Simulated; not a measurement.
# Pnnm (COD entry) AlH3, size series (48 atoms): cost and accuracy of settings, part 3 of 3

Aim: see how far forces, energy, pressure and gap of Pnnm (COD entry) AlH3, size series (48 atoms) move when the settings change, and what each change costs. A setting counts as converged where the r.m.s. difference of forces stays under 1 % of the r.m.s. force.

Kohn-Sham DFT, PBE, PAW (set soft_2), plane waves.

The cell: 12 Al and 36 H. The cell is under 6 Å thick along one periodic direction.

So far. Step 6 (Accuracy high): Forces differ from the reference by 0.02 meV/Å r.m.s., 0.0054 % of their size, well within a tolerance of 1 %. Step 7 (With hamiltonian.xc = "revpbe"): Forces differ from the reference by 6.0 meV/Å r.m.s., 1.6 % of their size; the pressure by +1.1 GPa and the gap by +0.12 eV.

### Step 9. What the reference run shows (continued)

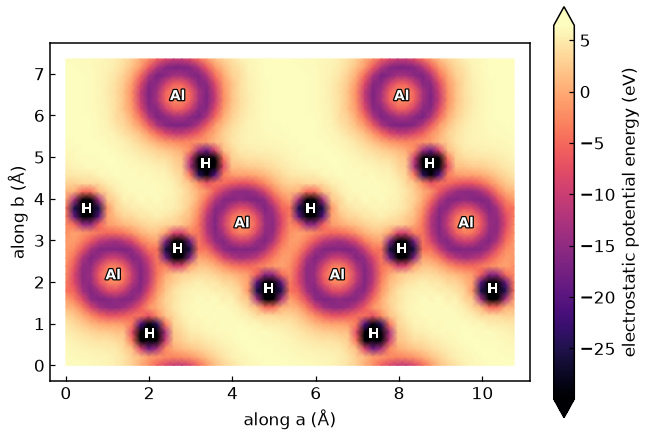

Electrostatic potential energy in the ab plane at fractional z = 0.000, with atoms of Al and H within 0.2 Å of it. With pseudopotentials it is smooth inside the atoms' cores, unlike the true potential. The map starts off the cell's origin, so that atoms lie inside it.

Mean Löwdin charges: Al +0.72, H -0.21 e (they miss 1.2 % of the electrons, so they add up to more than the cell's charge). The largest share in the top eV of filled states is H s (86 % of the projected weight), and in the lowest eV of empty states Al s (56 % of the projected weight).

### Step 10. Distances and neighbours

These statistics describe the geometry on which the runs were made.

Density 1.31 g/cm³, 9.523 Å³ an atom.

g(r), total and by pair (bins of 0.2 Å):

| r (Å) | total | H-H | H-Al | Al-Al |
| --- | --- | --- | --- | --- |
| 1.60 | 1.35 | 0.00 | 3.60 | 0.00 |
| 1.80 | 2.43 | 0.00 | 6.50 | 0.00 |
| 2.00 | 0.00 | 0.00 | 0.00 | 0.00 |
| 2.20 | 0.67 | 1.19 | 0.00 | 0.00 |
| 2.40 | 1.94 | 3.46 | 0.00 | 0.00 |
| 2.60 | 1.25 | 2.06 | 0.00 | 1.47 |
| 2.80 | 0.33 | 0.58 | 0.00 | 0.00 |
| 3.00 | 0.83 | 0.99 | 0.71 | 0.00 |
| 3.20 | 0.49 | 0.00 | 0.65 | 4.01 |
| 3.40 | 0.60 | 0.40 | 0.56 | 2.64 |
| 3.60 | 1.12 | 0.81 | 1.77 | 0.00 |
| 3.80 | 2.03 | 1.72 | 2.82 | 0.00 |
| 4.00 | 1.43 | 1.41 | 1.71 | 0.00 |
| 4.20 | 0.46 | 0.31 | 0.76 | 0.00 |
| 4.40 | 0.80 | 1.19 | 0.35 | 0.00 |
| 4.60 | 1.41 | 1.78 | 0.31 | 4.71 |
| 4.80 | 0.89 | 0.53 | 1.58 | 0.00 |
| 5.00 | 0.46 | 0.54 | 0.27 | 0.83 |
| 5.20 | 1.19 | 1.44 | 0.75 | 1.51 |
| 5.40 | 1.26 | 1.50 | 0.71 | 2.45 |
| 5.60 | 0.66 | 0.46 | 1.08 | 0.00 |
| 5.80 | 1.15 | 1.07 | 1.20 | 1.51 |
| 6.00 | 1.29 | 0.62 | 2.52 | 0.00 |
| 6.20 | 1.08 | 1.56 | 0.53 | 0.00 |
| 6.40 | 0.83 | 0.82 | 0.74 | 1.51 |
| 6.60 | 0.87 | 1.06 | 0.62 | 0.69 |
| 6.80 | 1.00 | 0.68 | 1.30 | 1.98 |
| 7.00 | 1.17 | 1.21 | 1.30 | 0.00 |

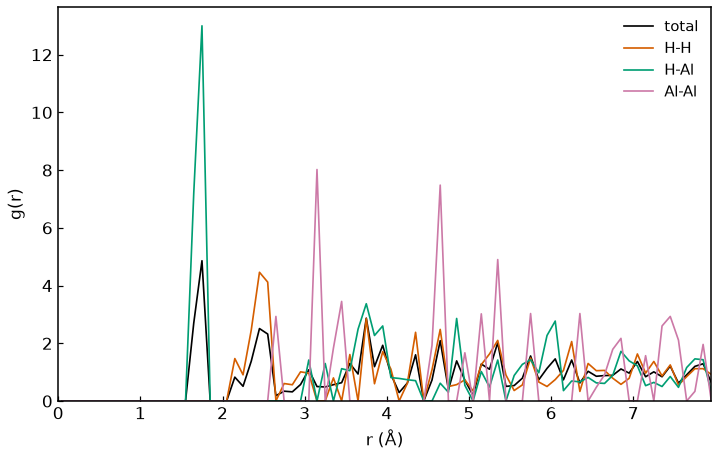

Pair distribution functions.

Bonds by pair of elements; cutoffs follow the first minimum of g(r), held within bounds set by covalent radii, and pairs that aren't listed don't count as bonded:

| pair A-B | cutoff (Å) | bonds | mean length (Å) | spread (Å) | shortest (Å) | B about A | A about B |
| --- | --- | --- | --- | --- | --- | --- | --- |
| H-Al | 2.17 | 72 | 1.74 | 0.053 | 1.67 | 2 | 6 |

How many atoms have how many bonded neighbours:

| element | mean | 2 | 6 |
| --- | --- | --- | --- |
| Al | 6 | 0 | 12 |
| H | 2 | 36 | 0 |

By these cutoffs all Al atoms have 6 and all H atoms have 2 bonded neighbours.

A closer look about H7, whose charge lies farthest from its element's mean: 13 atoms, nearest first, numbered in the order of the input, with positions taken from that point.

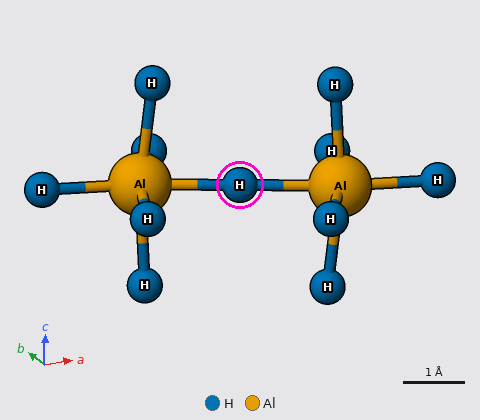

The atoms of the table, within 3.3 Å (arrows a, b, c point along x, y, z); some may hide others; the central atom is ringed.

| atom | x | y | z | distance (Å) | bonds | Löwdin charge (e) | Fx | Fy | Fz (eV/Å) |
| --- | --- | --- | --- | --- | --- | --- | --- | --- | --- |
| H7 | 0.00 | 0.00 | 0.00 | 0.00 | 2 | -0.27 | 0.00 | 0.00 | 0.00 |
| Al29 | -1.55 | 0.62 | 0.00 | 1.67 | 6 | 0.71 | 0.58 | -0.04 | 0.00 |
| Al6 | 1.55 | -0.62 | 0.00 | 1.67 | 6 | 0.71 | -0.58 | 0.04 | 0.00 |
| H24 | 0.67 | -2.04 | 0.00 | 2.15 | 2 | -0.26 | 0.13 | -0.78 | 0.00 |
| H47 | -0.67 | 2.04 | 0.00 | 2.15 | 2 | -0.26 | -0.13 | 0.78 | 0.00 |
| H35 | -1.41 | 0.57 | -1.78 | 2.34 | 2 | -0.19 | -0.58 | -0.14 | 0.31 |
| H40 | -1.41 | 0.57 | 1.78 | 2.34 | 2 | -0.19 | -0.58 | -0.14 | -0.31 |
| H12 | 1.41 | -0.57 | -1.78 | 2.34 | 2 | -0.19 | 0.58 | 0.14 | 0.31 |
| H15 | 1.41 | -0.57 | 1.78 | 2.34 | 2 | -0.19 | 0.58 | 0.14 | -0.31 |
| H19 | 2.19 | 0.96 | 0.00 | 2.39 | 2 | -0.19 | -0.04 | 0.74 | 0.00 |
| H44 | -2.19 | -0.96 | 0.00 | 2.39 | 2 | -0.19 | 0.04 | -0.74 | 0.00 |
| H43 | -3.19 | 0.96 | 0.00 | 3.33 | 2 | -0.19 | -0.04 | 0.74 | 0.00 |
| H20 | 3.19 | -0.96 | 0.00 | 3.33 | 2 | -0.19 | 0.04 | -0.74 | 0.00 |

The column of bonds counts only the pairs H-Al within 2.17 Å; other neighbours, such as metal atoms beside each other in a compound, aren't counted, and periodic images can show an atom twice.

### Step 11. Outcome

```yaml
free_energy_per_atom: -146.2299 eV/atom
density: 1.308 g/cm³
pressure: 0.2573 GPa
r_m_s_force_component: 0.3672 eV/Å
spacing_of_highest_filled_and_lowest_empty_level: 3.243 eV
wall_time_of_the_6_dft_runs: 12 s
```

What this shows: Tightening the reference moves its forces by 0.0054 % with the preset high at the same cutoff, within the tolerance. No finished run tests a higher cutoff or a denser k-mesh on its own, so convergence there is open. Of the other numerical variants, cutoff 350 eV (0.36 %) stays within 1 % of the reference; Γ point alone (37 %) lies over 1 %.

Between filled and empty levels lie 3.24 eV on the run's k-points; the mesh holds the band edges only if they fold onto it, so the gap at this level can be narrower or closed, while semilocal functionals tend to narrow gaps against experiment. By these cutoffs all Al atoms have 6 and all H atoms have 2 bonded neighbours.

**Limits.** In the spin-polarised runs the search for a state of lower energy was switched off. The geometry starts from published positions and isn't relaxed at this level: its force components are 0.37 eV/Å r.m.s. The stress is far from hydrostatic: its diagonal is -0.7, 3.3, -1.8 GPa, compression counted positive.

Measured cost of this study's runs, whether or not they are used above (AlH3, 48 atoms), all on 4 threads of Arm Neoverse V1, shared host:

| run | level | k-mesh | cutoff | runs | wall time |
| --- | --- | --- | --- | --- | --- |
| SCF and DOS | PBE | 1×1×2 | 420 eV | 2 | 2 to 2.2 s each |
| SCF and DOS (altered settings) | PBE | 1×1×1 | 420 eV | 1 | 1.3 s |
| SCF and DOS | PBE, spin-polarised | 1×1×2 | 420 eV | 1 | 2.7 s |
| SCF and DOS | PBE | 1×1×2 | 350 eV | 1 | 1.6 s |
| SCF and DOS | revPBE | 1×1×2 | 420 eV | 1 | 2 s |

[Logs are printed without paths, hosts, clocks, repeated set-up lines and the standing remarks that a program may print on its own settings, such as how far it seeks lower states.]

[Hosts, paths, dates, database ids (printed as entryN), source tags and the programs' standing remarks are cut or masked in the printed files.]
